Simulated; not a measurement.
# LiTaO3 (R3c): Ta_i (4-fold void), q = 0

How does the lattice of LiTaO3 (R3c) respond to Ta_i (4-fold void) at charge 0, and which states lie at the filling edge? The model is a cell of 80 host atoms with 1 Ta put in.

Program: an electronic-structure code. Level of theory: plane-wave PAW DFT, PBEsol; relaxation and single points of a defect supercell. Results are calculated unless marked as measured.

## Step 1: The structure

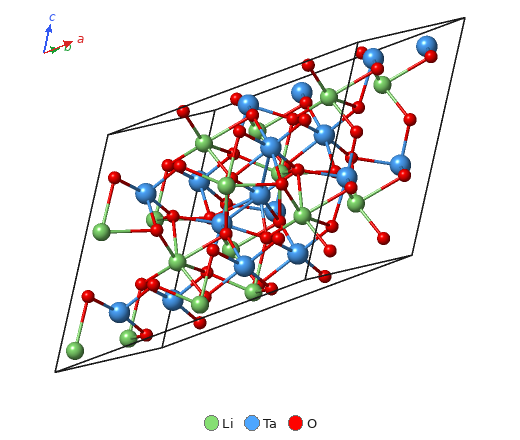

The cell as given, slightly off an axis (lithium green, tantalum blue, oxygen red).

The cell holds 81 atoms: 16 Li, 17 Ta and 48 O. Cell: a = 10.934 Å, b = 10.934 Å, c = 10.934 Å, α = 56.1°, β = 56.1°, γ = 56.1°. It derives from LiTaO3 (space group R3c). Nearest the centre at fractional (0.372, 0.286, 0.319): Ta81 at 0.00 Å, Li2 at 1.86 Å, O10 at 1.87 Å, O5 at 1.87 Å, O48 at 1.89 Å, Ta4 at 2.14 Å, O9 at 2.39 Å, O27 at 2.45 Å.

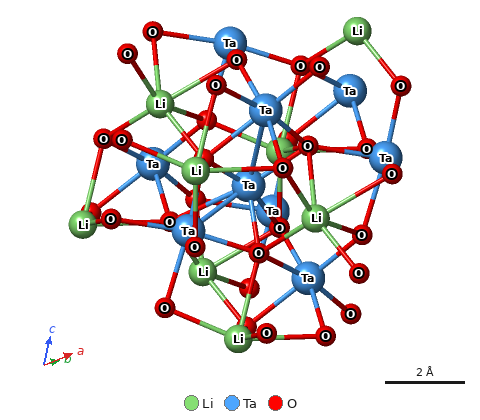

The atoms within 5 Å of the centre.

Screening for the image-charge correction: ε∞ = (5.06, 5.06, 5.17), ε0 = (42.66, 42.66, 37.55), from a response run on this crystal (DFPT, PBEsol) at that run's own cell.

The cell's shortest repeat is 10.3 Å.

The run is spin-polarised, with the moment locked to 1 μB.

## Step 2: Relaxing the atoms, PBEsol

Each atom starts 0.05 Å or so off its site in a random direction. Forces are taken at one point at (¼, ¼, ¼). The electron count is odd, so at least one spin is unpaired; this run locks the moment at 1 μB.

q0_M1.relax/input.yaml

```yaml
crystal:
  lattice:
    - [5.13920616, 2.96712202, 9.18299694]
    - [-5.13920616, 2.96712202, 9.18299694]
    - [0.0, -5.93424415, 9.18299691]
  atoms:
    - { symbol: Li, position: [0.14120164, 0.14120164, 0.14120164] }
    - { symbol: Li, position: [0.39120164, 0.39120164, 0.39120164] }
    - { symbol: Ta, position: [0.49959563, 0.49959563, 0.49959563] }
    - { symbol: Ta, position: [0.24959563, 0.24959563, 0.24959563] }
    - { symbol: O, position: [0.43227095, 0.30853345, 0.11249782] }
    - { symbol: O, position: [0.18227095, 0.36249782, 0.05853345] }
    - { symbol: O, position: [0.36249782, 0.05853345, 0.18227095] }
    - { symbol: O, position: [0.05853345, 0.18227095, 0.36249782] }
    - { symbol: O, position: [0.11249782, 0.43227095, 0.30853345] }
    - { symbol: O, position: [0.30853345, 0.11249782, 0.43227095] }
    - { symbol: Li, position: [0.14120164, 0.14120164, 0.64120164] }
    - { symbol: Li, position: [0.39120164, 0.39120164, 0.89120164] }
    - { symbol: Ta, position: [0.49959563, 0.49959563, 0.99959563] }
    - { symbol: Ta, position: [0.24959563, 0.24959563, 0.74959563] }
    - { symbol: O, position: [0.43227095, 0.30853345, 0.61249782] }
    - { symbol: O, position: [0.18227095, 0.36249782, 0.55853345] }
    - { symbol: O, position: [0.36249782, 0.05853345, 0.68227095] }
    - { symbol: O, position: [0.05853345, 0.18227095, 0.86249782] }
    - { symbol: O, position: [0.11249782, 0.43227095, 0.80853345] }
    - { symbol: O, position: [0.30853345, 0.11249782, 0.93227095] }
    - { symbol: Li, position: [0.14120164, 0.64120164, 0.14120164] }
    - { symbol: Li, position: [0.39120164, 0.89120164, 0.39120164] }
    - { symbol: Ta, position: [0.49959563, 0.99959563, 0.49959563] }
    - { symbol: Ta, position: [0.24959563, 0.74959563, 0.24959563] }
    - { symbol: O, position: [0.43227095, 0.80853345, 0.11249782] }
    - { symbol: O, position: [0.18227095, 0.86249782, 0.05853345] }
    - { symbol: O, position: [0.36249782, 0.55853345, 0.18227095] }
    - { symbol: O, position: [0.05853345, 0.68227095, 0.36249782] }
    - { symbol: O, position: [0.11249782, 0.93227095, 0.30853345] }
    - { symbol: O, position: [0.30853345, 0.61249782, 0.43227095] }
    - { symbol: Li, position: [0.14120164, 0.64120164, 0.64120164] }
    - { symbol: Li, position: [0.39120164, 0.89120164, 0.89120164] }
    - { symbol: Ta, position: [0.49959563, 0.99959563, 0.99959563] }
    - { symbol: Ta, position: [0.24959563, 0.74959563, 0.74959563] }
    - { symbol: O, position: [0.43227095, 0.80853345, 0.61249782] }
    - { symbol: O, position: [0.18227095, 0.86249782, 0.55853345] }
    - { symbol: O, position: [0.36249782, 0.55853345, 0.68227095] }
    - { symbol: O, position: [0.05853345, 0.68227095, 0.86249782] }
    - { symbol: O, position: [0.11249782, 0.93227095, 0.80853345] }
    - { symbol: O, position: [0.30853345, 0.61249782, 0.93227095] }
    - { symbol: Li, position: [0.64120164, 0.14120164, 0.14120164] }
    - { symbol: Li, position: [0.89120164, 0.39120164, 0.39120164] }
    - { symbol: Ta, position: [0.99959563, 0.49959563, 0.49959563] }
    - { symbol: Ta, position: [0.74959563, 0.24959563, 0.24959563] }
    - { symbol: O, position: [0.93227095, 0.30853345, 0.11249782] }
    - { symbol: O, position: [0.68227095, 0.36249782, 0.05853345] }
    - { symbol: O, position: [0.86249782, 0.05853345, 0.18227095] }
    - { symbol: O, position: [0.55853345, 0.18227095, 0.36249782] }
    - { symbol: O, position: [0.61249782, 0.43227095, 0.30853345] }
    - { symbol: O, position: [0.80853345, 0.11249782, 0.43227095] }
    - { symbol: Li, position: [0.64120164, 0.14120164, 0.64120164] }
    - { symbol: Li, position: [0.89120164, 0.39120164, 0.89120164] }
    - { symbol: Ta, position: [0.99959563, 0.49959563, 0.99959563] }
    - { symbol: Ta, position: [0.74959563, 0.24959563, 0.74959563] }
    - { symbol: O, position: [0.93227095, 0.30853345, 0.61249782] }
    - { symbol: O, position: [0.68227095, 0.36249782, 0.55853345] }
    - { symbol: O, position: [0.86249782, 0.05853345, 0.68227095] }
    - { symbol: O, position: [0.55853345, 0.18227095, 0.86249782] }
    - { symbol: O, position: [0.61249782, 0.43227095, 0.80853345] }
    - { symbol: O, position: [0.80853345, 0.11249782, 0.93227095] }
    - { symbol: Li, position: [0.64120164, 0.64120164, 0.14120164] }
    - { symbol: Li, position: [0.89120164, 0.89120164, 0.39120164] }
    - { symbol: Ta, position: [0.99959563, 0.99959563, 0.49959563] }
    - { symbol: Ta, position: [0.74959563, 0.74959563, 0.24959563] }
    - { symbol: O, position: [0.93227095, 0.80853345, 0.11249782] }
    - { symbol: O, position: [0.68227095, 0.86249782, 0.05853345] }
    - { symbol: O, position: [0.86249782, 0.55853345, 0.18227095] }
    - { symbol: O, position: [0.55853345, 0.68227095, 0.36249782] }
    - { symbol: O, position: [0.61249782, 0.93227095, 0.30853345] }
    - { symbol: O, position: [0.80853345, 0.61249782, 0.43227095] }
    - { symbol: Li, position: [0.64120164, 0.64120164, 0.64120164] }
    - { symbol: Li, position: [0.89120164, 0.89120164, 0.89120164] }
    - { symbol: Ta, position: [0.99959563, 0.99959563, 0.99959563] }
    - { symbol: Ta, position: [0.74959563, 0.74959563, 0.74959563] }
    - { symbol: O, position: [0.93227095, 0.80853345, 0.61249782] }
    - { symbol: O, position: [0.68227095, 0.86249782, 0.55853345] }
    - { symbol: O, position: [0.86249782, 0.55853345, 0.68227095] }
    - { symbol: O, position: [0.55853345, 0.68227095, 0.86249782] }
    - { symbol: O, position: [0.61249782, 0.93227095, 0.80853345] }
    - { symbol: O, position: [0.80853345, 0.61249782, 0.93227095] }
    - { symbol: Ta, position: [0.37181, 0.285581, 0.319469] }
  host:
    repeats: [2, 2, 2]
    atoms:
      - { symbol: Li, position: [0.28240328, 0.28240328, 0.28240328] }
      - { symbol: Li, position: [0.78240328, 0.78240328, 0.78240328] }
      # ... 8 more atoms of the perfect host
basis:
  ecutwfc: 420
  xc_grid: 2
hamiltonian:
  xc: pbesol
kpoints:
  mp_grid: { grid: [1, 1, 1], shift: [0.25, 0.25, 0.25] }
magnetization:
  spin_polarized: true
  initial_magnetization: 1
  spin_locking: { lock_magnetization: hard }
scf:
  occupations: { method: fixed }
  max_iter: 100
output:
  forces: true
  charged_corrections:
    epsilon: [5.06, 5.06, 5.17]
    static_epsilon: [42.66, 42.66, 37.55]
    defect_position: [0.37181, 0.285581, 0.319469]
relax:
  f_tol: 0.02
  max_steps: 80
  random_displacement: { amplitude: 0.05, seed: 8706 }
checkpoint:
  write: "../q0_M1.relax.run"
  compress: false
  write_wavefunctions: true
  write_every: 100000
```

The run is started by

```bash
$ dft run input.yaml --threads 4 --pin off --max-ram 14131MiB --backend cpu --events-out ev --progress --plain --runs-dir out
```

Numbers of over 12 decimals in the logs are rounded to 6 here.

What it wrote:

```text
[... repeated set-up lines and file paths are left out, and long positions are rounded to six places ...]
Engine: dft, aarch64-unknown-linux-gnu
Pseudopotentials: kind: paw
Pseudopotential: Li, paw, valence charge 3, recommended cutoff 420 eV (normal), Li.paw
Pseudopotential: Ta, paw, valence charge 13, recommended cutoff 420 eV (normal), Ta.paw
Pseudopotential: O, paw, valence charge 6, recommended cutoff 420 eV (normal), O.paw
Functional definition: PBEsol
  exchange = pbesol_x
  correlation = pbesol_c
Crystal: 81 atoms, lattice volume = 840.170 Å³
Basis set: ecut = 420 eV, 16399 PW (Γ), exchange–correlation on 150×150×150 points (8 copies of the dense FFT grid, shifted against one another)
Bands: 360, of which v1, the nominal top of the filled ones, is band 279 counted from 1 (278 counted from 0)
Symmetry: 1 space group operations
k-points: 1
Non-local potential: Li, projectors of the file, l = 0: 3, l = 1: 2, l = 2: 1
Non-local potential: Ta, projectors of the file, l = 0: 3, l = 1: 2, l = 2: 2, l = 3: 1
Non-local potential: O, projectors of the file, l = 0: 2, l = 1: 2, l = 2: 1
PAW form: soft (Blöchl's): semilocal exchange-correlation on the pseudo side does not see the compensation charge
PAW frozen core: Ta, regenerated for the run's functional, and the local potential with it (the file was generated under x = pbe(κ = 0.804, μ = 0.219515), c = pbe(β = 0.066725))
PAW frozen core: O, regenerated for the run's functional, and the local potential with it (the file was generated under x = pbe(κ = 0.804, μ = 0.219515), c = pbe(β = 0.066725))
PAW one-centre angular grid: Li, 110 points (default); XC on 64 Gauss nodes
PAW one-centre angular grid: Ta, 590 points (default); XC on 64 Gauss nodes
PAW one-centre angular grid: O, 110 points (default); XC on 64 Gauss nodes
Initial density: superposition of atomic densities (chi_scale 0.1, normalization cell, long waves kept (reshape's long-wave potential 0.43 eV rms))
Starting moments: Σ|m| = 1 μB on 81 of 81 sites
Initial wavefunctions: pseudopotential atomic-orbital guess
Functional: x = pbesol(κ = 0.804, μ = 0.123457), c = pbesol(β = 0.046)
SCF iter   1: F=—  HF=-196981.460494 eV  |F-HF|=—  |Δ(HF+E_count)|=         —  Δρ=4.14e-2 (↑3.87e-2 ↓4.14e-2)  dr2=1.23e2  dr2_m=3.75e-1  M=1.000 μB ∫|m|=1.050 μB  β_m=0.30  ethr=3.10e-3  ⟨swp⟩=4.0  Hψ=2084  notcnv=0  defer=158
preconditioner: auto → Resta (q_TF=auto, 2.548 Å⁻¹)  ε∞=5.1  [insulator: Δε(μ)=0.208 eV  Ē_g=12.538 eV  n_scr=234 (ndim 8)  ℏωp=25.3 eV  f_vac=0.000  ε∞_Penn≈5.1]
spin=Collinear: Resta preconditioning applied to the charge; magnetization (m = ρ↑ − ρ↓) channel mixes plain (no charge-response kernel on spin).
SCF iter   2: F=—  HF=-196967.165362 eV  |F-HF|=—  |Δ(HF+E_count)|=    1.43e1  Δρ=2.37e-2 (↑2.37e-2 ↓2.37e-2)  dr2=2.35e1  dr2_m=1.40e-1  M=1.000 μB ∫|m|=1.083 μB  β_m=0.40  ethr=3.10e-3  ⟨swp⟩=3.0  Hψ=1306  notcnv=0  defer=158
SCF iter   3: F=—  HF=-196963.477057 eV  |F-HF|=—  |Δ(HF+E_count)|=    3.69e0  Δρ=1.30e-2 (↑1.30e-2 ↓1.28e-2)  dr2=4.89e0  dr2_m=1.78e-2  M=1.000 μB ∫|m|=1.057 μB  β_m=0.48  ethr=3.10e-3  ⟨swp⟩=2.0  Hψ=1048  notcnv=0  defer=154
SCF iter   4: F=—  HF=-196962.750622 eV  |F-HF|=—  |Δ(HF+E_count)|=   7.26e-1  Δρ=4.89e-3 (↑4.86e-3 ↓4.89e-3)  dr2=7.43e-1  dr2_m=2.36e-3  M=1.000 μB ∫|m|=1.086 μB  β_m=0.54  ethr=8.78e-4  ⟨swp⟩=2.5  Hψ=1026  notcnv=0  defer=154
SCF iter   5: F=—  HF=-196962.712483 eV  |F-HF|=—  |Δ(HF+E_count)|=   3.81e-2  Δρ=1.64e-3 (↑1.64e-3 ↓1.58e-3)  dr2=1.03e-1  dr2_m=1.16e-3  M=1.000 μB ∫|m|=1.089 μB  β_m=0.65  ethr=1.33e-4  ⟨swp⟩=2.5  Hψ=955  notcnv=0  defer=159
SCF iter   6: F=—  HF=-196962.732480 eV  |F-HF|=—  |Δ(HF+E_count)|=   2.00e-2  Δρ=7.29e-4 (↑7.29e-4 ↓7.08e-4)  dr2=2.15e-2  dr2_m=4.68e-5  M=1.000 μB ∫|m|=1.098 μB  β_m=0.70  ethr=1.84e-5  ⟨swp⟩=3.0  Hψ=866  notcnv=0  defer=159
SCF iter   7: F=—  HF=-196962.737992 eV  |F-HF|=—  |Δ(HF+E_count)|=   5.51e-3  Δρ=3.04e-4 (↑3.04e-4 ↓3.03e-4)  dr2=3.58e-3  dr2_m=1.43e-5  M=1.000 μB ∫|m|=1.099 μB  β_m=0.78  ethr=3.85e-6  ⟨swp⟩=2.0  Hψ=869  notcnv=0  defer=159
SCF iter   8: F=—  HF=-196962.739456 eV  |F-HF|=—  |Δ(HF+E_count)|=   1.46e-3  Δρ=1.79e-4 (↑1.73e-4 ↓1.79e-4)  dr2=1.11e-3  dr2_m=4.89e-6  M=1.000 μB ∫|m|=1.101 μB  β_m=0.71  ethr=6.43e-7  ⟨swp⟩=2.0  Hψ=1061  notcnv=0  defer=158
SCF iter   9: F=—  HF=-196962.739455 eV  |F-HF|=—  |Δ(HF+E_count)|=   9.86e-7  Δρ=5.24e-5 (↑5.22e-5 ↓5.24e-5)  dr2=9.30e-5  dr2_m=4.32e-7  M=1.000 μB ∫|m|=1.101 μB  β_m=0.80  ethr=2.00e-7  ⟨swp⟩=2.0  Hψ=951  notcnv=0  defer=158
SCF iter  10: F=—  HF=-196962.739510 eV  |F-HF|=—  |Δ(HF+E_count)|=   5.48e-5  Δρ=2.90e-5 (↑2.90e-5 ↓2.68e-5)  dr2=3.85e-5  dr2_m=1.49e-7  M=1.000 μB ∫|m|=1.101 μB  β_m=0.75  ethr=1.67e-8  ⟨swp⟩=3.0  Hψ=953  notcnv=0  defer=158
SCF iter  11: F=—  HF=-196962.739511 eV  |F-HF|=—  |Δ(HF+E_count)|=   1.28e-6  Δρ=1.12e-5 (↑1.12e-5 ↓9.56e-6)  dr2=3.91e-6  dr2_m=1.19e-7  M=1.000 μB ∫|m|=1.101 μB  β_m=0.77  ethr=1.80e-9  ⟨swp⟩=2.0  Hψ=2165  notcnv=0
SCF iter  12: F=-196962.739512 eV  HF=-196962.739512 eV  |F-HF|=2.49e-7  |Δ(HF+E_count)|=   8.15e-7  Δρ=4.31e-6 (↑4.12e-6 ↓4.31e-6)  dr2=6.67e-7  dr2_m=8.12e-9  M=1.000 μB ∫|m|=1.101 μB  ethr=7.02e-10  ⟨swp⟩=3.0  Hψ=1578  notcnv=0
[...]
relax step   6: F+E_penalty+E_count = -196972.87816731 eV  Δ(F+E_penalty+E_count) = -7.503e-2 eV  max|allowed force component| = 7.513e-1 eV/Å  Δτ_max = 0.2000 Å  (7 SCF iters, dr2 threshold 1.00e-4 eV, accepted)
relax step   7: F+E_penalty+E_count = -196972.88575283 eV  Δ(F+E_penalty+E_count) = -7.586e-3 eV  max|allowed force component| = 4.663e-1 eV/Å  Δτ_max = 0.2000 Å  (7 SCF iters, dr2 threshold 1.00e-4 eV, accepted)
relax step   8: F+E_penalty+E_count = -196973.00912566 eV  Δ(F+E_penalty+E_count) = -1.234e-1 eV  max|allowed force component| = 4.520e-1 eV/Å  Δτ_max = 0.1489 Å  (8 SCF iters, dr2 threshold 8.37e-5 eV, accepted)
relax step   9: F+E_penalty+E_count = -196972.74925346 eV  Δ(F+E_penalty+E_count) = +2.599e-1 eV  max|allowed force component| = 1.634e0 eV/Å  Δτ_max = 0.2000 Å  (8 SCF iters, dr2 threshold 7.87e-5 eV, rejected (line search))
relax step  10: F+E_penalty+E_count = -196973.06921439 eV  Δ(F+E_penalty+E_count) = -6.009e-2 eV  max|allowed force component| = 1.410e-1 eV/Å  Δτ_max = 0.0661 Å  (11 SCF iters, accepted)
relax step  11: F+E_penalty+E_count = -196973.07351990 eV  Δ(F+E_penalty+E_count) = -4.306e-3 eV  max|allowed force component| = 5.193e-2 eV/Å  Δτ_max = 0.0141 Å  (8 SCF iters, dr2 threshold 1.94e-6 eV, accepted)
relax step  12: F+E_penalty+E_count = -196973.07471778 eV  Δ(F+E_penalty+E_count) = -1.198e-3 eV  max|allowed force component| = 2.814e-2 eV/Å  Δτ_max = 0.0055 Å  (8 SCF iters, accepted)
relax step  13: F+E_penalty+E_count = -196973.07545664 eV  Δ(F+E_penalty+E_count) = -7.389e-4 eV  max|allowed force component| = 2.407e-2 eV/Å  Δτ_max = 0.0088 Å  (8 SCF iters, accepted)
relax step  14: F+E_penalty+E_count = -196973.07564978 eV  Δ(F+E_penalty+E_count) = -1.931e-4 eV  max|allowed force component| = 2.505e-2 eV/Å  Δτ_max = 0.0036 Å  (8 SCF iters, accepted)
relax step  15: F+E_penalty+E_count = -196973.07587839 eV  Δ(F+E_penalty+E_count) = -2.286e-4 eV  max|allowed force component| = 2.202e-2 eV/Å  Δτ_max = 0.0050 Å  (8 SCF iters, dr2 threshold 4.59e-7 eV, accepted)
[...]
relax step  16: F+E_penalty+E_count = -196973.07602718 eV  Δ(F+E_penalty+E_count) = -1.488e-4 eV  max|allowed force component| = 1.604e-2 eV/Å  Δτ_max = 0.0032 Å  (8 SCF iters, accepted)
NSCF: frozen V_eff on 1 k-points
the band table was solved once a step of the walk had ended and its energy, with any forces and stress, was formed, with the checks that follow a solve (3130 applications of the Hamiltonian). They found nothing against the state; [...]
SCF converged after 8 iterations
Stability checked in part: among states of this total moment the steps that led to this state did not find it unstable. No probe was made; neither looks for a lower state of another moment (fixed_total_moment; see scf.lower_state_search)
Magnetization: 1.0000 μB (279.0000 up, 278.0000 down)
Absolute magnetization: 1.1021 μB (∫|ρ↑−ρ↓|, with the PAW one-centre terms)
Spin contamination: 0.0044 ħ² per cell (⟨S²⟩ above its minimum at these occupations)
Per-site moments (μB) at R_I (Å): [(9.000045032803514e-6, 0.811059), (0.000115681, 0.793232), (0.00124894, 0.779092), [... 78 left out ...]
Free energy (F): -196973.076027 eV
Harris-Foulkes:  -196973.076027 eV  (|F-HF|=3.26e-9)
Internal energy: -196973.076027 eV  (E = F + TS)
E sigma→0 (E₀):  -196973.076027 eV
Fermi energy:    11.641319 (↑ 11.641319, ↓ 11.628161) eV
--- Per-component energies (eV) ---
  E_band       = -4651.882671
  E_kinetic    = 14970.089668
  E_local      = -32189.358231  (includes V_loc(G=0)·N_el)
  E_nonlocal   = 2083.772763
  E_hartree    = 11265.934974
  E_xc         = -7357.957939
  E_vxc        = -8175.500432  (∫ρ·V_xc dr)
  E_paw        = -148272.144201  (= ΣΔE_a)
  E_vpaw       = -3872.876537  (= ΣTr[D̂ρ^β])
  E_aug_tail   = 0.121181  (compensation charges beyond the density's cutoff)
  E_ewald      = -37478.860050
  E_core_change = 5.325810  (= ΣΔE_core)
  E_smearing   = -0.000000  (= −TS)
  E_closure    = -0.000000  (closes the sum)
  Σ components = -196973.076027   (vs F -196973.076027, Δ=0.00e0)
--- Forces (eV/Å), atoms counted from 1 ---
  atom   1  Li     0.00069138    -0.00106831     0.00065067
  atom   2  Li    -0.00708013    -0.00580024    -0.00029032
  [... 1 atom left out ...]
  atom   4  Ta    -0.00501433    -0.00431614    -0.00335792
  atom   5  O      0.00202568    -0.00191086     0.00034919
  [... 3 atoms left out ...]
  atom   9  O     -0.00217484    -0.00037906     0.00056166
  atom  10  O      0.00339424    -0.00065188     0.00063170
  [... 5 atoms left out ...]
  atom  16  O      0.00171783     0.00205745     0.00004215
  [... 10 atoms left out ...]
  atom  27  O     -0.00201263    -0.00294960     0.00155599
  [... 13 atoms left out ...]
  atom  41  Li    -0.00106626     0.00113743    -0.00101966
  [... 6 atoms left out ...]
  atom  48  O      0.00634523    -0.00240369    -0.00218835
  [... 32 atoms left out ...]
  atom  81  Ta     0.00121910     0.00576986     0.00113309
  max |Σ_I F_I| component: 1.67e-5 eV/Å
--- Band table (eV) ---
  k-point 0 ↑: bands = ["-58.7451", "-58.7308", "-58.7179", "-58.6643", [... 352 left out ...] "18.3327", "18.3850", "18.4536", "18.5389"]
  k-point 0 ↓: bands = ["-58.7362", "-58.7295", "-58.7156", "-58.6572", [... 352 left out ...] "18.3496", "18.4020", "18.4701", "18.5531"]
--- Relaxed structure (16 steps of the walk, 15 accepted, 0 SCFs on fresh bases) ---
  F+E_penalty+E_count = -196973.07602718 eV   max|allowed force component| = 1.604e-2 eV/Å
  atoms:
    - { symbol: Li, position: [0.132557, 0.131119, 0.130863] }
    - { symbol: Li, position: [0.417683, 0.416584, 0.407377] }
    [... 1 atom left out ...]
    - { symbol: Ta, position: [0.236359, 0.232470, 0.236691] }
    - { symbol: O, position: [0.440812, 0.292600, 0.106675] }
    [... 3 atoms left out ...]
    - { symbol: O, position: [0.112383, 0.437800, 0.296456] }
    - { symbol: O, position: [0.287720, 0.106390, 0.445632] }
    [... 5 atoms left out ...]
    - { symbol: O, position: [0.201099, 0.359026, 0.544089] }
    [... 10 atoms left out ...]
    - { symbol: O, position: [0.356339, 0.547316, 0.203311] }
    [... 13 atoms left out ...]
    - { symbol: Li, position: [0.654939, 0.135151, 0.133326] }
    [... 6 atoms left out ...]
    - { symbol: O, position: [0.552221, 0.203131, 0.356293] }
    [... 32 atoms left out ...]
    - { symbol: Ta, position: [0.333720, 0.320819, 0.325907] }
```

It took 7.5 min on 4 threads of Arm Neoverse V2, shared host; peak memory 3.5 GiB.

(Continued in part 2 of 2.)

[Logs are printed without paths, hosts, clocks, repeated set-up lines and the standing remarks that a program may print on its own settings, such as how far it seeks lower states.]

[Hosts, paths, dates, database ids (printed as entryN), source tags and the programs' standing remarks are cut or masked in the printed files.]

[A defect's name tells the site on which it was built; relaxed atoms can leave that site.]

[For some hosts the program warned that the k-mesh of the response run may be too coarse for force constants and the static dielectric constant; such warnings are not shown here.]
